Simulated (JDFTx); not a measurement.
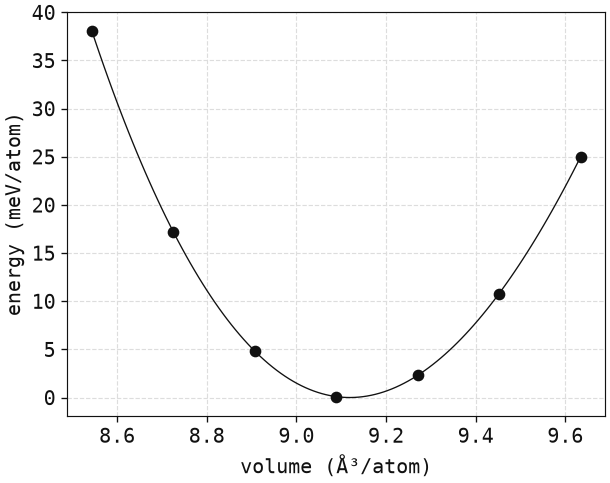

Plotted: energy against volume for NbB₂, space group P6/mmm (No. 191).

Starting cell:
```
Nb B
1.0
     3.08600    0.00000    0.00000
    -1.54300    2.67255    0.00000
     0.00000    0.00000    3.30600
Nb B
1 2
Direct
  0.00000 0.00000 0.00000
  0.66667 0.33333 0.50000
  0.33333 0.66667 0.50000
```

How it was computed, with JDFTx 1.7.0 (patched build): plane-wave DFT, no spin polarisation; energies at scaled volumes of the given cell, shape and fractions fixed, counted from the fit's minimum, third-order Birch-Murnaghan fit. Level: PBEsol.

k mesh 10×10×8; occupations Fermi–Dirac; smearing width 0.05 eV; potentials PseudoDojo SR PBEsol 0.4.1 standard; wave cutoff 1116 eV; density cutoff 8925 eV.

This calculation gives: equilibrium volume 9.12 Å³/atom and bulk modulus 302 GPa.

Now Nb is replaced by Ti on all its sites, which gives TiB₂ in the same structure. The second calculation uses wave cutoff 1142.878 eV. Predict the effect.

The equilibrium volume falls from 9.12 to 8.40 Å³/atom (−7.9 %) and the bulk modulus falls from 302 to 266 GPa (−12 %).

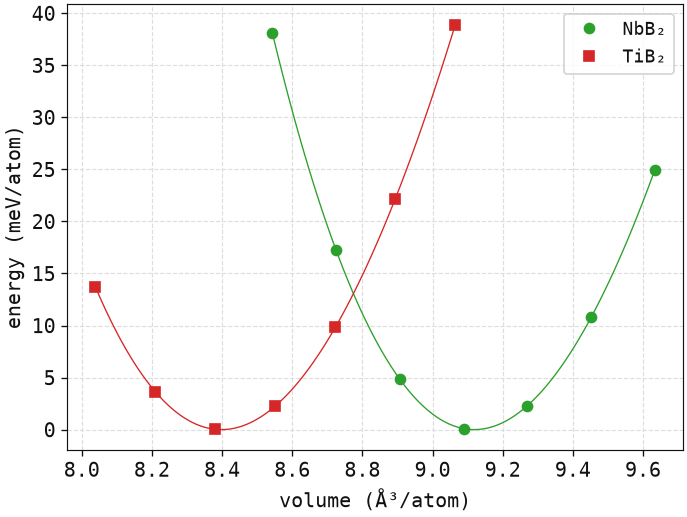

The two results together.

For both, limits of the calculation: shape and atomic fractions are frozen while scaling, which makes layered, chain and framework solids too stiff.

V0 and the bulk modulus come from third-order Birch–Murnaghan fits.
